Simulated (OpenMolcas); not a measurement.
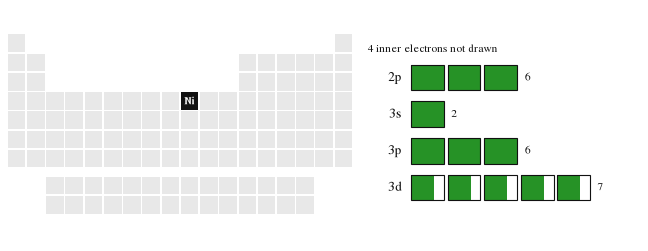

Left, the place of nickel in the periodic table; right, the outer shells of the leading configuration of the lowest level: a box for each of the 2l + 1 orbitals, shaded by the share of the shell that is filled, with the electron count at the right.

**Ni³⁺: multiconfigurational calculation**

Ni³⁺, among 4 point charges of −1.5 e at 2.06 Å, square (D4h), whose field is part of the energies. Computed at this level: state-averaged SS-CASPT2, IPEA shift 0.25, imaginary shift 0.1 hartree, closed shells 3s 3p correlated, active space 7 electrons in the shell 3d, basis ANO-RCC-VDZP, DKH2 scalar Hamiltonian, spin-orbit coupling by RASSI with atomic mean-field integrals (OpenMolcas).

Input file:
```
&GATEWAY
Coord
1

Ni 0.0 0.0 0.0
Basis=ANO-RCC-VDZP
Group=XYZ
NoMove
AngMom=0.0 0.0 0.0
AMFI
XField
2 Angstrom 0
2.060000 0.000000 0.000000 -1.500000
0.000000 2.060000 0.000000 -1.500000
&SEWARD
&RASSCF
FileOrb=start.orb
Symmetry=1
Spin=4
nActEl=7 0 0
Inactive=3 6
Ras2=5 0
CIRoot=10 10 1
SDav=10
CIMx=300
Iter=120 100
PrWF=0.3
OrbListing=Nothing
MaxOrb=0
>>> COPY $Project.JobIph JOB001
&RASSCF
FileOrb=start.orb
Symmetry=1
Spin=2
nActEl=7 0 0
Inactive=3 6
Ras2=5 0
CIRoot=40 40 1
SDav=40
CIMx=300
Iter=120 100
PrWF=0.3
OrbListing=Nothing
MaxOrb=0
>>> COPY $Project.JobIph JOB002
&RASSI
NrOfJobIphs=2 10 40
1 2 3 4 5 6 7 8 9 10
1 2 3 4 5 6 7 8 9 10 11 12 13 14 15 16 17 18 19 20 21 22 23 24 25 26 27
28 29 30 31 32 33 34 35 36 37 38 39 40
IphNames
JOB001
JOB002
EJob
SpinOrbit
DIPRint=1.0
SOCoupling=1000.0
Subsets=2
Property=9
'ANGMOM' 1 'ANGMOM' 2 'ANGMOM' 3 'MLTPL  1' 1 'MLTPL  1' 2 'MLTPL  1' 3
'AMFI' 1 'AMFI' 2 'AMFI' 3
SOProperty=3
'ANGMOM' 1 'ANGMOM' 2 'ANGMOM' 3
>>> COPY JOB001 $Project.JobIph
&CASPT2
Multistate=10 1 2 3 4 5 6 7 8 9 10
NoMult
Frozen=2 3
IPEA=0.25
Imaginary=0.1
MaxIter=60
WThr=0.0 0.3 0.05
PrWF=0.5
NoMix
>>> COPY JOB002 $Project.JobIph
&CASPT2
Multistate=40 1 2 3 4 5 6 7 8 9 10 11 12 13 14 15 16 17 18 19 20 21 22
23 24 25 26 27 28 29 30 31 32 33 34 35 36 37 38 39 40
NoMult
Frozen=2 3
IPEA=0.25
Imaginary=0.1
MaxIter=60
WThr=0.0 0.3 0.05
PrWF=0.5
NoMix
```

The file start.orb holds starting orbitals from an earlier step. A driver script formed the levels outside the program, from RASSI's spin-orbit matrix and the CASPT2 energies (for multi-state variants, the effective Hamiltonian), averaged over the components of each term or state. The log and the time are those of the CASPT2 step.

Hardware: 1 thread of Intel Xeon @ 2.50GHz (Skylake/Cascade Lake), 12 GiB of memory available, shared host.

Command:
```bash
OMP_NUM_THREADS=1 MOLCAS_MEM=1689 MOLCAS_PROJECT=a pymolcas a.inp > a.log  # once for each step of the input, in one work folder
```

Log (extracts):
```
--- CASPT2 ---
Orbital specifications:
      -----------------------

      Symmetry species                           1   2
                                                ag  au
      Frozen orbitals                            2   3
      Inactive orbitals                          1   3
      Active orbitals                            5   0
      Secondary orbitals                         7  13
      Deleted orbitals                           0   0
      Number of basis functions                 15  19
Type of calculation                        SS-CASPT2
      Fock operator                              state-specific
      IPEA shift                                 0.25
      Real shift                                 0.00
      Imaginary shift                            0.10
      The input orbitals will be transformed to quasi-canonical
Reference energy:       -1521.5907426442
      E2 (Non-variational):      -0.3682009497
      Shift correction:          -0.0000822158
      E2 (Variational):          -0.3682831655
      Total energy:           -1521.9590258097
      Residual norm:              0.0000007087
      Reference weight:           0.95232
      Contributions to the CASPT2 correlation energy
      Active & Virtual Only:         -0.1469231741
      One Inactive Excited:          -0.1643800565
      Two Inactive Excited:          -0.0568977192
Reference energy:       -1521.5878280913
      E2 (Non-variational):      -0.3686839059
      Shift correction:          -0.0000829656
      E2 (Variational):          -0.3687668714
      Total energy:           -1521.9565949628
      Residual norm:              0.0000007258
      Reference weight:           0.95213
      Contributions to the CASPT2 correlation energy
      Active & Virtual Only:         -0.1472004674
      One Inactive Excited:          -0.1645205664
      Two Inactive Excited:          -0.0569628720
::    CASPT2 Root  1     Total energy:  -1521.95902581
::    CASPT2 Root  2     Total energy:  -1521.95659496
::    CASPT2 Root  3     Total energy:  -1521.95659495
::    CASPT2 Root  4     Total energy:  -1521.94809773
::    CASPT2 Root  5     Total energy:  -1521.93708795
::    CASPT2 Root  6     Total energy:  -1521.93967474
::    CASPT2 Root  7     Total energy:  -1521.93967474
::    CASPT2 Root  8     Total energy:  -1521.87344632
::    CASPT2 Root  9     Total energy:  -1521.87344633
::    CASPT2 Root 10     Total energy:  -1521.82922986
--- CASPT2 ---
Orbital specifications:
      -----------------------

      Symmetry species                           1   2
                                                ag  au
      Frozen orbitals                            2   3
      Inactive orbitals                          1   3
      Active orbitals                            5   0
      Secondary orbitals                         7  13
      Deleted orbitals                           0   0
      Number of basis functions                 15  19
Type of calculation                        SS-CASPT2
      Fock operator                              state-specific
      IPEA shift                                 0.25
      Real shift                                 0.00
      Imaginary shift                            0.10
      The input orbitals will be transformed to quasi-canonical
Reference energy:       -1521.4923835068
      E2 (Non-variational):      -0.3759853938
      Shift correction:          -0.0000844404
      E2 (Variational):          -0.3760698342
      Total energy:           -1521.8684533411
      Residual norm:              0.0000002356
      Reference weight:           0.95107
      Contributions to the CASPT2 correlation energy
      Active & Virtual Only:         -0.1494220731
      One Inactive Excited:          -0.1684193513
      Two Inactive Excited:          -0.0581439694
Reference energy:       -1521.4908353120
      E2 (Non-variational):      -0.3769504140
      Shift correction:          -0.0000846652
      E2 (Variational):          -0.3770350792
      Total energy:           -1521.8678703912
      Residual norm:              0.0000002994
      Reference weight:           0.95077
      Contributions to the CASPT2 correlation energy
      Active & Virtual Only:         -0.1496573586
      One Inactive Excited:          -0.1693019939
      Two Inactive Excited:          -0.0579910615
::    CASPT2 Root  1     Total energy:  -1521.86845334
::    CASPT2 Root  2     Total energy:  -1521.86787039
::    CASPT2 Root  3     Total energy:  -1521.86612589
::    CASPT2 Root  4     Total energy:  -1521.86612589
::    CASPT2 Root  5     Total energy:  -1521.86267348
::    CASPT2 Root  6     Total energy:  -1521.85884556
::    CASPT2 Root  7     Total energy:  -1521.85864548
::    CASPT2 Root  8     Total energy:  -1521.85864548
::    CASPT2 Root  9     Total energy:  -1521.85772138
::    CASPT2 Root 10     Total energy:  -1521.85043741
::    CASPT2 Root 11     Total energy:  -1521.85043741
::    CASPT2 Root 12     Total energy:  -1521.84980531
::    CASPT2 Root 13     Total energy:  -1521.84980531
::    CASPT2 Root 14     Total energy:  -1521.84299231
::    CASPT2 Root 15     Total energy:  -1521.83182477
::    CASPT2 Root 16     Total energy:  -1521.84187854
::    CASPT2 Root 17     Total energy:  -1521.82352586
::    CASPT2 Root 18     Total energy:  -1521.82352586
::    CASPT2 Root 19     Total energy:  -1521.82240537
::    CASPT2 Root 20     Total energy:  -1521.83155407
::    CASPT2 Root 21     Total energy:  -1521.81769227
::    CASPT2 Root 22     Total energy:  -1521.81154943
::    CASPT2 Root 23     Total energy:  -1521.81154943
::    CASPT2 Root 24     Total energy:  -1521.81092339
::    CASPT2 Root 25     Total energy:  -1521.82063141
::    CASPT2 Root 26     Total energy:  -1521.81594197
::    CASPT2 Root 27     Total energy:  -1521.81710227
::    CASPT2 Root 28     Total energy:  -1521.81710227
::    CASPT2 Root 29     Total energy:  -1521.75016639
::    CASPT2 Root 30     Total energy:  -1521.75016639
```

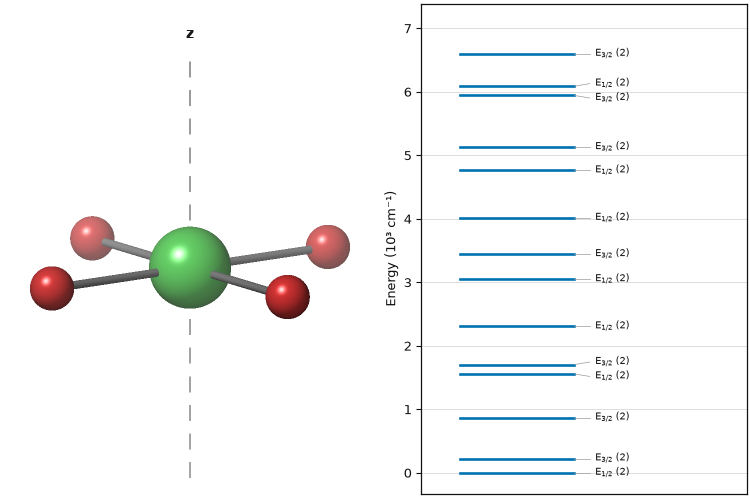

Ni³⁺ (3d⁷) among 4 point charges of −1.5 e at 2.06 Å, arranged as: square (D4h), with its levels. Labels give the representation in O, Td, D4 or D3 as the site allows (double group for half-integer spin) where it could be assigned and, in brackets, the degeneracy; spin-free states, where drawn, share the zero of the spin-orbit levels. The ground level is E₁/₂, a Kramers doublet, 100 % from states of spin multiplicity 4. Its principal g values are 1.69, 6.51 and 6.51, easy-plane. The next level lies at 226 cm⁻¹ (E₃/₂).

Key numbers:

- outcome: converged
- energy of the lowest spin-free term: −1521.95903 hartree
- energy of the lowest spin-orbit level: −1521.96326 hartree
- CASPT2 correlation energy: −0.3683 hartree
- largest spread among components of a term: 0.0 cm⁻¹
- lowest reference weight: 0.946
- wall time: 4.4 s

Notes:

Limits: point charges lack covalency, field too small at true ligand charges; small active space favours high spin, ground spin may be wrong.
